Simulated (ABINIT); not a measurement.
# Quasiparticle gap of CsBH4 (F-43m) in ABINIT, part 2 of 3

Aim: the G0W0 gap of CsBH4 (F-43m) on LDA, step by step.

ABINIT 10.8.3; LDA and many-body steps on it, plane waves. Known limits of the many-body steps: not at the basis limit; no spin-orbit coupling; coarse k mesh.

So far. Step 2 (Ground state): The gap is direct, at (0.500, 0.500, 0.000).

### Step 3. Bands along the symmetry lines

Level of this step: DFT, LDA, plane waves, norm-conserving pseudopotentials (ABINIT).

The cheap functional maps the bands first; the places of the edges decide which points the dearer methods must see.

File run.abi:

```
acell 3*1.0 Angstrom
rprim 
  0.000000000000 3.665985860000 3.665985860000
  3.665985860000 0.000000000000 3.665985860000
  3.665985860000 3.665985860000 0.000000000000
ntypat 3
znucl 55 5 1
natom 6
typat 1 2 3 3 3 3
xred 
  0.000000000000 0.000000000000 0.000000000000
  0.500000000000 0.500000000000 0.500000000000
  0.596621622500 0.596621622500 0.596621622500
  0.210135132500 0.596621622500 0.596621622500
  0.596621622500 0.596621622500 0.210135132500
  0.596621622500 0.210135132500 0.596621622500
pp_dirpath "pseudos"
pseudos "Cs.upf, B.upf, H.upf"
ecut 34
iscf -2
irdden 1
kptopt 0
nkpt 50
kpt 
  0.00000000 0.00000000 0.00000000
  -0.06250000 -0.06250000 0.00000000
  -0.12500000 -0.12500000 0.00000000
  -0.18750000 -0.18750000 0.00000000
  -0.25000000 -0.25000000 0.00000000
  -0.31250000 -0.31250000 0.00000000
  -0.37500000 -0.37500000 0.00000000
  -0.43750000 -0.43750000 0.00000000
  -0.50000000 -0.50000000 0.00000000
  -0.48437500 -0.48437500 0.03125000
  -0.46875000 -0.46875000 0.06250000
  -0.45312500 -0.45312500 0.09375000
  -0.43750000 -0.43750000 0.12500000
  -0.42187500 -0.42187500 0.15625000
  -0.40625000 -0.40625000 0.18750000
  -0.39062500 -0.39062500 0.21875000
  -0.37500000 -0.37500000 0.25000000
  -0.37500000 0.00000000 0.37500000
  -0.32812500 0.00000000 0.32812500
  -0.28125000 0.00000000 0.28125000
  -0.23437500 0.00000000 0.23437500
  -0.18750000 0.00000000 0.18750000
  -0.14062500 0.00000000 0.14062500
  -0.09375000 0.00000000 0.09375000
  -0.04687500 0.00000000 0.04687500
  0.00000000 0.00000000 0.00000000
  0.00000000 0.00000000 0.06250000
  0.00000000 0.00000000 0.12500000
  0.00000000 0.00000000 0.18750000
  0.00000000 0.00000000 0.25000000
  0.00000000 0.00000000 0.31250000
  0.00000000 0.00000000 0.37500000
  0.00000000 0.00000000 0.43750000
  -0.00000000 0.00000000 0.50000000
  -0.06250000 -0.03125000 0.46875000
  -0.12500000 -0.06250000 0.43750000
  -0.18750000 -0.09375000 0.40625000
  -0.25000000 -0.12500000 0.37500000
  -0.31250000 -0.15625000 0.34375000
  -0.37500000 -0.18750000 0.31250000
  -0.43750000 -0.21875000 0.28125000
  -0.50000000 -0.25000000 0.25000000
  -0.50000000 -0.28125000 0.21875000
  -0.50000000 -0.31250000 0.18750000
  -0.50000000 -0.34375000 0.15625000
  -0.50000000 -0.37500000 0.12500000
  -0.50000000 -0.40625000 0.09375000
  -0.50000000 -0.43750000 0.06250000
  -0.50000000 -0.46875000 0.03125000
  -0.50000000 -0.50000000 0.00000000
istwfk *1
nband 15
nbdbuf 2
tolwfr 1e-08
nstep 40
prtwf 0
prtvol 0
indata_prefix "in"
outdata_prefix "out"
tmpdata_prefix "tmp"
```

On the command line:

```console
$ OMP_NUM_THREADS=1 mpirun -n 4 abinit run.abi > log
```

Numbers of over 12 decimals in the logs are rounded to 6 here.

The program printed:

```text
.Version 10.8.3 of ABINIT. v10.8.2 released Aug 2026.

 Symmetries : space group F-4 3 m (#216); Bravais cF (face-center cubic)
[... echo of the input left out ...]
== DATASET  1 ==================================================================
-   mpi_nproc: 4, omp_nthreads: 1 (-1 if OMP is not activated)

--- !DatasetInfo
iteration_state: {dtset: 1, }
dimensions: {natom: 6, nkpt: 50, mband: 15, nsppol: 1, nspinor: 1, nspden: 1, mpw: 6346, }
cutoff_energies: {ecut:  34.0, pawecutdg:  -1.0, }
electrons: {nelect:   1.60000000E+01, charge:   0.00000000E+00, occopt:   1.00000000E+00, tsmear:   1.00000000E-02, }

 Real(R)+Recip(G) space primitive vectors, cartesian coordinates (Bohr,Bohr^-1):
 R(1)=  0.0000000  6.9277093  6.9277093  G(1)= -0.0721739  0.0721739  0.0721739
 R(2)=  6.9277093  0.0000000  6.9277093  G(2)=  0.0721739 -0.0721739  0.0721739
 R(3)=  6.9277093  6.9277093  0.0000000  G(3)=  0.0721739  0.0721739 -0.0721739
 Unit cell volume ucvol=  6.6496526E+02 bohr^3
 Angles (23,13,12)=  6.00000000E+01  6.00000000E+01  6.00000000E+01 degrees

 getcut: wavevector=  0.0000  0.0000  0.0000  ngfft=  54  54  54
         ecut(hartree)=     34.000   => boxcut(ratio)=   2.10055

--- Pseudopotential description ------------------------------------------------
- Cs Generated using ONCVPSP code by D. R. Hamann
- 55.00000   9.00000  201201                  znucl, zion, pspdat
12 -1012 3 -1 2328                            pspcod,pspxc,lmax,lloc,mmax
     nproj     2     2     2     2
  pspatm : epsatm=   21.68725381
         --- l  ekb(1:nproj) -->
             0    6.247599    0.778427
             1    6.343167    0.797067
             2    3.778962    0.917083
[...]
pspatm: atomic psp has been read  and splines computed

- B Generated using ONCVPSP code by D. R. Hamann
-  5.00000   3.00000  180309                  znucl, zion, pspdat
12 -1012 1 -1 1498                            pspcod,pspxc,lmax,lloc,mmax
     nproj     2     2     0     0
  pspatm : epsatm=    3.19369156
         --- l  ekb(1:nproj) -->
[...]
pspatm: atomic psp has been read  and splines computed

- H Generated using ONCVPSP code by D. R. Hamann
-  1.00000   1.00000  180309                  znucl, zion, pspdat
12 -1012 1 -1 1180                            pspcod,pspxc,lmax,lloc,mmax
     nproj     2     1     0     0
  pspatm : epsatm=    0.35439867
         --- l  ekb(1:nproj) -->
[...]
1   -0.275071
 pspatm: atomic psp has been read  and splines computed

--------------------------------------------------------------------------------

================================================================================
 prteigrs : about to open file out_EIG
 Non-SCF case, kpt    1 (  0.00000  0.00000  0.00000), residuals and eigenvalues=
  6.47E-09  8.44E-09  5.39E-09  6.06E-09  7.66E-09  5.56E-09  5.71E-09  9.30E-09
[...]
-7.5466E-01 -2.7975E-01 -2.7154E-01 -2.7154E-01 -2.6178E-01 -8.1128E-02
 -7.0417E-02 -7.0417E-02  1.2425E-01  2.1978E-01  2.5648E-01  2.6028E-01
[...]
--- !ResultsGS
iteration_state: {dtset: 1, }
comment   : Summary of ground state results
lattice_vectors:
- [  0.0000000,   6.9277093,   6.9277093, ]
- [  6.9277093,   0.0000000,   6.9277093, ]
- [  6.9277093,   6.9277093,   0.0000000, ]
lattice_lengths: [   9.79726,    9.79726,    9.79726, ]
lattice_angles: [ 60.000,  60.000,  60.000, ] # degrees, (23, 13, 12)
lattice_volume:   6.6496526E+02
convergence: {deltae:  0.000E+00, res2:  0.000E+00, residm:  9.969E-09, diffor:  0.000E+00, }
etotal    :  -2.87744645E+01
entropy   :   0.00000000E+00
fermie    :  -7.04169207E-02
cartesian_stress_tensor: null
pressure_GPa: null
xred      :
- [  0.0000E+00,   0.0000E+00,   0.0000E+00, Cs]
- [  5.0000E-01,   5.0000E-01,   5.0000E-01,  B]
- [  5.9662E-01,   5.9662E-01,   5.9662E-01,  H]
- [  2.1014E-01,   5.9662E-01,   5.9662E-01,  H]
- [  5.9662E-01,   5.9662E-01,   2.1014E-01,  H]
- [  5.9662E-01,   2.1014E-01,   5.9662E-01,  H]
cartesian_forces: null
force_length_stats: {min: null, max: null, mean: null, }

 Integrated electronic density in atomic spheres:
 ------------------------------------------------
 Atom  Sphere_radius  Integrated_density
[...]
================================================================================

 ----iterations are completed or convergence reached----

 Mean square residual over all n,k,spin=   71.509E-10; max=  99.688E-10
 reduced coordinates (array xred) for    6 atoms
[...]
0.596621622500      0.596621622500      0.210135132500
       0.596621622500      0.210135132500      0.596621622500

 cartesian coordinates (angstrom) at end:
    1      0.000000     0.000000     0.000000
    2      3.665986     3.665986     3.665986
    3      4.374413     4.374413     4.374413
    4      4.374413     2.957559     2.957559
    5      2.957559     2.957559     4.374413
    6      2.957559     4.374413     2.957559
 length scales=  1.889726125908  1.889726125908  1.889726125908 bohr
              =  1.000000000000  1.000000000000  1.000000000000 angstroms
 prteigrs : about to open file out_EIG
 Eigenvalues (hartree) for nkpt=  50  k points:
 kpt#   1, nband= 15, wtk=  1.00000, kpt=  0.0000  0.0000  0.0000 (reduced coord)
[...]
kpt#   2, nband= 15, wtk=  1.00000, kpt= -0.0625 -0.0625  0.0000 (reduced coord)
[...]
kpt#   3, nband= 15, wtk=  1.00000, kpt= -0.1250 -0.1250  0.0000 (reduced coord)
[...]
kpt#  49, nband= 15, wtk=  1.00000, kpt= -0.5000 -0.4687  0.0313 (reduced coord)
  -0.75466   -0.27968   -0.27288   -0.27162   -0.26024   -0.08118   -0.07091   -0.07042
   0.12506    0.22063    0.25317    0.26089    0.28243    0.29464    0.29653
 kpt#  50, nband= 15, wtk=  1.00000, kpt= -0.5000 -0.5000  0.0000 (reduced coord)
  -0.75466   -0.27975   -0.27154   -0.27154   -0.26178   -0.08113   -0.07042   -0.07042
   0.12425    0.21978    0.25648    0.26028    0.28323    0.29450    0.29450

== END DATASET(S) ==============================================================
================================================================================

 -outvars: echo values of variables after computation  --------
            nband          15
             nkpt          50
          spgroup         216
 [... the other variables as echoed above ...]

 Calculation completed.
```

Wall time 33 s (4 MPI ranks of Arm Neoverse V1, shared host); peak memory 0.41 GiB; 2.2 min of CPU time.

This step gave:

- gap: 5.297 eV
- k of the valence top: -0.5, -0.4375, 0.0625
- k of the conduction bottom: -0.5, -0.5, 0
- least direct gap: 5.297 eV

The gap is 5.297 eV, as in the run before at this level.

Electronic bands along the path, in eV, zero at the top of the highest filled band; v1 is the highest filled band, c1 the lowest empty one:

| point | v4 | v3 | v2 | v1 | c1 | c2 | c3 | c4 |
| --- | --- | --- | --- | --- | --- | --- | --- | --- |
| Γ | -5.33 | -0.03 | -0.03 | -0.03 | 5.68 | 6.69 | 6.69 | 6.69 |
| X | -5.21 | -0.29 | 0.00 | 0.00 | 5.30 | 7.90 | 8.90 | 9.00 |
| U | -4.72 | -0.41 | -0.13 | -0.13 | 5.96 | 7.65 | 8.62 | 8.95 |
| jump to K | -4.72 | -0.41 | -0.13 | -0.13 | 5.96 | 7.65 | 8.62 | 8.95 |
| Γ | -5.33 | -0.03 | -0.03 | -0.03 | 5.68 | 6.69 | 6.69 | 6.69 |
| L | -4.24 | -0.82 | -0.28 | -0.28 | 6.93 | 7.32 | 8.57 | 8.57 |
| W | -4.67 | -0.35 | -0.33 | 0.00 | 6.43 | 6.80 | 8.68 | 8.87 |
| X | -5.21 | -0.29 | 0.00 | 0.00 | 5.30 | 7.90 | 8.90 | 9.00 |

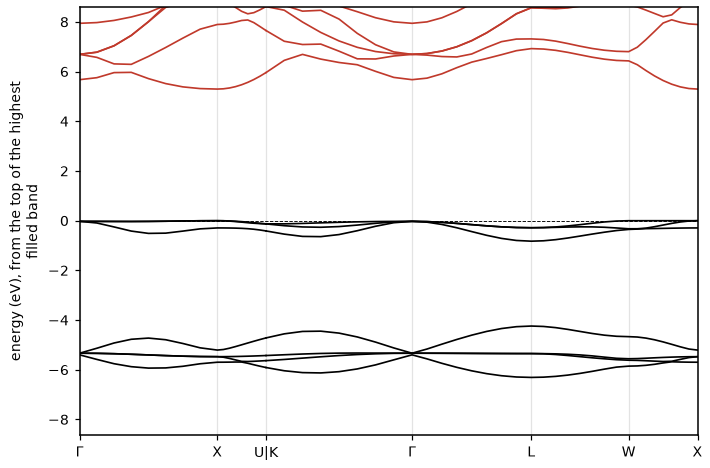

Electronic bands along the path; lines of filled and empty bands in two colours.

### Step 4. Empty states on the mesh, 2×2×2 mesh, 79 bands

The sums over transitions need many empty states on a uniform mesh; this step solves for them.

File run.abi:

```
acell 3*1.0 Angstrom
rprim 
  0.000000000000 3.665985860000 3.665985860000
  3.665985860000 0.000000000000 3.665985860000
  3.665985860000 3.665985860000 0.000000000000
ntypat 3
znucl 55 5 1
natom 6
typat 1 2 3 3 3 3
xred 
  0.000000000000 0.000000000000 0.000000000000
  0.500000000000 0.500000000000 0.500000000000
  0.596621622500 0.596621622500 0.596621622500
  0.210135132500 0.596621622500 0.596621622500
  0.596621622500 0.596621622500 0.210135132500
  0.596621622500 0.210135132500 0.596621622500
pp_dirpath "pseudos"
pseudos "Cs.upf, B.upf, H.upf"
ecut 34
ngkpt 2 2 2
nshiftk 1
shiftk 0 0 0
kptopt 1
chksymbreak 0
iscf -2
irdden 1
istwfk *1
nband 79
nbdbuf 6
tolwfr 1e-09
nstep 60
prtvol 0
indata_prefix "in"
outdata_prefix "out"
tmpdata_prefix "tmp"
```

The program printed:

```text
.Version 10.8.3 of ABINIT. v10.8.2 released Aug 2026.

 Symmetries : space group F-4 3 m (#216); Bravais cF (face-center cubic)
[... echo of the input left out ...]
== DATASET  1 ==================================================================
-   mpi_nproc: 4, omp_nthreads: 1 (-1 if OMP is not activated)
-    --> not optimal distribution: autoparal keyword recommended in input file <--

--- !DatasetInfo
iteration_state: {dtset: 1, }
dimensions: {natom: 6, nkpt: 3, mband: 79, nsppol: 1, nspinor: 1, nspden: 1, mpw: 6346, }
cutoff_energies: {ecut:  34.0, pawecutdg:  -1.0, }
electrons: {nelect:   1.60000000E+01, charge:   0.00000000E+00, occopt:   1.00000000E+00, tsmear:   1.00000000E-02, }

 Real(R)+Recip(G) space primitive vectors, cartesian coordinates (Bohr,Bohr^-1):
 R(1)=  0.0000000  6.9277093  6.9277093  G(1)= -0.0721739  0.0721739  0.0721739
 R(2)=  6.9277093  0.0000000  6.9277093  G(2)=  0.0721739 -0.0721739  0.0721739
 R(3)=  6.9277093  6.9277093  0.0000000  G(3)=  0.0721739  0.0721739 -0.0721739
 Unit cell volume ucvol=  6.6496526E+02 bohr^3
 Angles (23,13,12)=  6.00000000E+01  6.00000000E+01  6.00000000E+01 degrees

 getcut: wavevector=  0.0000  0.0000  0.0000  ngfft=  54  54  54
         ecut(hartree)=     34.000   => boxcut(ratio)=   2.10055

--- Pseudopotential description ------------------------------------------------
- Cs Generated using ONCVPSP code by D. R. Hamann
- 55.00000   9.00000  201201                  znucl, zion, pspdat
12 -1012 3 -1 2328                            pspcod,pspxc,lmax,lloc,mmax
     nproj     2     2     2     2
  pspatm : epsatm=   21.68725381
         --- l  ekb(1:nproj) -->
             0    6.247599    0.778427
             1    6.343167    0.797067
             2    3.778962    0.917083
[...]
pspatm: atomic psp has been read  and splines computed

- B Generated using ONCVPSP code by D. R. Hamann
-  5.00000   3.00000  180309                  znucl, zion, pspdat
12 -1012 1 -1 1498                            pspcod,pspxc,lmax,lloc,mmax
     nproj     2     2     0     0
  pspatm : epsatm=    3.19369156
         --- l  ekb(1:nproj) -->
[...]
pspatm: atomic psp has been read  and splines computed

- H Generated using ONCVPSP code by D. R. Hamann
-  1.00000   1.00000  180309                  znucl, zion, pspdat
12 -1012 1 -1 1180                            pspcod,pspxc,lmax,lloc,mmax
     nproj     2     1     0     0
  pspatm : epsatm=    0.35439867
         --- l  ekb(1:nproj) -->
[...]
1   -0.275071
 pspatm: atomic psp has been read  and splines computed

--------------------------------------------------------------------------------

================================================================================
 prteigrs : about to open file out_EIG
 Non-SCF case, kpt    1 (  0.00000  0.00000  0.00000), residuals and eigenvalues=
[...]
9.62E-10  6.05E-10  6.06E-09  7.17E-08  4.20E-07  2.79E-05  2.38E-05
 -7.5550E-01 -2.6885E-01 -2.6641E-01 -2.6641E-01 -2.6641E-01 -7.1384E-02
 -7.1384E-02 -7.1384E-02  1.3815E-01  1.7559E-01  1.7559E-01  1.7559E-01
  2.2152E-01  2.2152E-01  2.7265E-01  4.3854E-01  4.3854E-01  4.3854E-01
[...]
1.3132E+00  1.3132E+00  1.3482E+00  1.3482E+00  1.3482E+00  1.4359E+00
  1.4863E+00  1.4863E+00  1.4863E+00  1.5823E+00  1.5823E+00  1.5824E+00
  1.6311E+00
 prteigrs : prtvol=0 or 1, do not print more k-points.

--- !ResultsGS
iteration_state: {dtset: 1, }
comment   : Summary of ground state results
lattice_vectors:
- [  0.0000000,   6.9277093,   6.9277093, ]
- [  6.9277093,   0.0000000,   6.9277093, ]
- [  6.9277093,   6.9277093,   0.0000000, ]
lattice_lengths: [   9.79726,    9.79726,    9.79726, ]
lattice_angles: [ 60.000,  60.000,  60.000, ] # degrees, (23, 13, 12)
lattice_volume:   6.6496526E+02
convergence: {deltae:  0.000E+00, res2:  0.000E+00, residm:  9.997E-10, diffor:  0.000E+00, }
etotal    :  -2.87744645E+01
entropy   :   0.00000000E+00
fermie    :  -7.04169207E-02
cartesian_stress_tensor: null
pressure_GPa: null
xred      :
- [  0.0000E+00,   0.0000E+00,   0.0000E+00, Cs]
- [  5.0000E-01,   5.0000E-01,   5.0000E-01,  B]
- [  5.9662E-01,   5.9662E-01,   5.9662E-01,  H]
- [  2.1014E-01,   5.9662E-01,   5.9662E-01,  H]
- [  5.9662E-01,   5.9662E-01,   2.1014E-01,  H]
- [  5.9662E-01,   2.1014E-01,   5.9662E-01,  H]
cartesian_forces: null
force_length_stats: {min: null, max: null, mean: null, }

 Integrated electronic density in atomic spheres:
 ------------------------------------------------
 Atom  Sphere_radius  Integrated_density
[...]
================================================================================

 ----iterations are completed or convergence reached----

 Mean square residual over all n,k,spin=   52.964E-11; max=  99.972E-11
 reduced coordinates (array xred) for    6 atoms
[...]
0.596621622500      0.596621622500      0.210135132500
       0.596621622500      0.210135132500      0.596621622500

 cartesian coordinates (angstrom) at end:
    1      0.000000     0.000000     0.000000
    2      3.665986     3.665986     3.665986
    3      4.374413     4.374413     4.374413
    4      4.374413     2.957559     2.957559
    5      2.957559     2.957559     4.374413
    6      2.957559     4.374413     2.957559
 length scales=  1.889726125908  1.889726125908  1.889726125908 bohr
              =  1.000000000000  1.000000000000  1.000000000000 angstroms
 prteigrs : about to open file out_EIG
 Eigenvalues (hartree) for nkpt=   3  k points:
 kpt#   1, nband= 79, wtk=  0.12500, kpt=  0.0000  0.0000  0.0000 (reduced coord)
[...]
1.05336    1.05336    1.05336    1.08011    1.08011    1.08011    1.09810    1.09810
   1.13347    1.14680    1.31316    1.31316    1.34819    1.34819    1.34819    1.43586
   1.48635    1.48635    1.48635    1.58233    1.58233    1.58238    1.63109
 prteigrs : prtvol=0 or 1, do not print more k-points.

== END DATASET(S) ==============================================================
================================================================================

 -outvars: echo values of variables after computation  --------
            nband          79
             nkpt           3
          spgroup         216
 [... the other variables as echoed above ...]

 Calculation completed.
```

Run time: 17 s. Hardware: 4 MPI ranks; peak memory 0.37 GiB.

Numbers from this step:

```
gap                                                           : 5.297 eV
k of the valence top                                          : 0.5, 0.5, 0
k of the conduction bottom                                    : 0.5, 0.5, 0
least direct gap                                              : 5.297 eV
k points computed                                             : 3
lowest point of the top converged band, above the valence top : 38.98 eV
```

On this mesh the gap is 5.297 eV.

### Step 5. Screening, 2×2×2 mesh, 73 bands, screening to 106.1 eV

The RPA dielectric matrix is built and inverted for each q.

This step: RPA screening on LDA, plane waves, norm-conserving pseudopotentials.

run.abi, as its differences from that of step 4:

```diff
@@ -24,10 +24,11 @@
 chksymbreak 0
-iscf -2
-irdden 1
 istwfk *1
-nband 79
-nbdbuf 6
-tolwfr 1e-09
-nstep 60
-prtvol 0
+occopt 1
+irdwfk 1
+optdriver 3
+nband 73
+ecuteps 3.9
+inclvkb 2
+awtr 1
+symchi 1
 indata_prefix "in"
```

The program printed:

```text
.Version 10.8.3 of ABINIT. v10.8.2 released Aug 2026.

 Symmetries : space group F-4 3 m (#216); Bravais cF (face-center cubic)
[... echo of the input left out ...]
== DATASET  1 ==================================================================
-   mpi_nproc: 4, omp_nthreads: 1 (-1 if OMP is not activated)

--- !DatasetInfo
iteration_state: {dtset: 1, }
dimensions: {natom: 6, nkpt: 3, mband: 73, nsppol: 1, nspinor: 1, nspden: 1, mpw: 6346, }
cutoff_energies: {ecut:  34.0, pawecutdg:  -1.0, }
electrons: {nelect:   1.60000000E+01, charge:   0.00000000E+00, occopt:   1.00000000E+00, tsmear:   1.00000000E-02, }

 SCREENING: Calculation of the susceptibility and dielectric matrices

 Based on a program developped by R.W. Godby, V. Olevano, G. Onida, and L. Reining.
 Incorporated in ABINIT by V. Olevano, G.-M. Rignanese, and M. Torrent.
.Using double precision arithmetic ; gwpc =  8

[... cell and pseudopotentials left out ...]
--------------------------------------------------------------------------------

 ==== K-mesh for the wavefunctions ====
 Number of points in the irreducible wedge :     3
[... list of points left out ...]
 Together with 24 symmetry operations and time-reversal symmetry
 yields     8 points in the full Brillouin Zone.

 ==== Q-mesh for the screening function ====
 Number of points in the irreducible wedge :     3
[... list of points left out ...]
 Together with 24 symmetry operations and time-reversal symmetry
 yields     8 points in the full Brillouin Zone.

 setmesh: FFT mesh size selected  =    36x   36x   36
          total number of points  =        46656

 vcoul_init : cutoff-mode = AUXILIARY_FUNCTION
 q-points for optical limit:   1
     1)      0.000010    0.000020    0.000030

- screening: taking advantage of time-reversal symmetry
- Maximum band index for partially occupied states nbvw = 8
- Remaining bands to be divided among processors   nbcw = 65
- Number of bands treated by each node ~16

 Number of electrons calculated from density =   16.0000; Expected =   16.0000
 average of density, n =  0.024061
 r_s =    2.1488
 omega_plasma =   14.9629 [eV]

 calculating chi0 at frequencies [eV] :
  1    0.000000E+00    0.000000E+00
  2    0.000000E+00    1.496291E+01

--------------------------------------------------------------------------------
  q-point number  1        q = ( 0.000000, 0.000000, 0.000000) [r.l.u.]
--------------------------------------------------------------------------------
[... chi0 elements left out ...]
 For q-point:  0.000010 0.000020 0.000030
  dielectric constant =   2.3549
  dielectric constant without local fields =   2.7475

  Average fulfillment of the sum rule on Im[epsilon] for q-point    1 :     71.68  [%]
[... wings left out ...]
  q-point number  2        q = ( 0.500000, 0.000000, 0.000000) [r.l.u.]
--------------------------------------------------------------------------------
[... chi0 elements left out ...]
  Average fulfillment of the sum rule on Im[epsilon] for q-point    2 :     81.76  [%]

 [... 1 further q-points ...]
```

Elapsed: 5.4 s, on 4 MPI ranks; peak memory 0.74 GiB; 21 s of CPU time.

This step gave:

- ε∞ with local fields, on this mesh, along the program's q direction: 2.355
- the same without local fields: 2.748
- plasma frequency: 14.96 eV
- plane waves in the screening matrix: 259

Local fields lower ε∞ by 14 %. On a Γ-centred mesh this coarse the value itself is usually too large, while a short band sum pulls it down.

(Part 2 of 3 ends here.)

[Paths, hosts, dates, memory and timing lines, banners, echoed tables and standing remarks are left out of the program output.]

[Logs are printed without paths, hosts, clocks, repeated set-up lines and the standing remarks that a program may print on its own settings, such as how far it seeks lower states.]

[Runs of the session that timed out or met a known fault of the program may be left out.]

[Hosts, paths, dates, database ids (printed as entryN), source tags and the programs' standing remarks are cut or masked in the printed files.]

[G0W0 gaps are taken among the corrected bands and points alone; a level outside them can change the order at an edge.]

[Where the unnamed code stands beside ABINIT at settings called matched, ABINIT's density can come from a denser mesh and the files from another edition; pairs whose starting gaps differed by over 0.03 eV were left out, so agreement reads better than it is.]
